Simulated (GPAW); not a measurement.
A computed O K-edge spectrum of one site in a crystal of Ag, Nb and O, with its zero at a photon energy of about 524.3 eV (raw 533.2 eV, less 8.8 eV of added terms; LDA puts this hole about 4 eV below PBE, itself good to a few eV). Method: GPAW, LDA, full core hole (charged cell) in a small cell, dipole transitions, broadening that rises with energy.

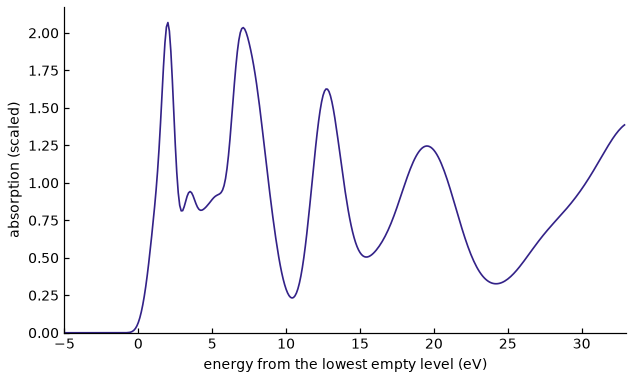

Energy from the lowest empty level; intensity scaled to a mean of 1 over the first 20 eV.

Q: Which coordination does this site have?

A K edge sees empty p states; the first features are O p mixed into the empty d states of the Nb neighbours, and the broad ones above probably into the cations' higher empty bands. It is atom 3 of NbAgO3 (Pm-3m), with 2 Nb at 2.01 Å (linear, site symmetry 4/mmm). Its main maxima below 24 eV lie at 2.0 eV (2.07), 3.5 eV (0.94), 7.1 eV (2.04), 12.7 eV (1.63) and 19.5 eV (1.25). A near-edge spectrum doesn't fix the structure by itself; it is matched against candidates. The mesh is coarse (0.28 Å⁻¹ between points), so small maxima may be mesh ripples. Lifetime broadening is put in by hand, and intensities beyond about 20 eV depend on it and on the partial waves; weight that the partial waves miss at high energy is lost. The structure is a computed Materials Project entry and may be a hypothetical form.

What the underlying runs cost (GPAW, LDA, NbAgO3, cutoff 500 eV), all on 4 MPI ranks of Arm Neoverse V2, shared host:

| run | atoms | k-mesh | spectrum's k-mesh | empty bands | core hole | wall time |
| --- | --- | --- | --- | --- | --- | --- |
| SCF | 5 | 6×6×6 | – | – | – | 12 s |
| core-level spectrum | 20 | 3×3×3 | 4×4×4 | 178 | FCH | 4.9 min |

[Hosts, paths, dates, database ids (printed as entryN), source tags and the programs' standing remarks are cut or masked in the printed files.]

[Lists of maxima count a maximum above −3 eV only where it reaches 4 % of the highest in the window and stands out from its surroundings by 2 % of it (1.5 % where it reaches 55 %); shoulders and weaker maxima are passed over, and of the rest the first, up to two pre-edge ones and the few strongest are named.]
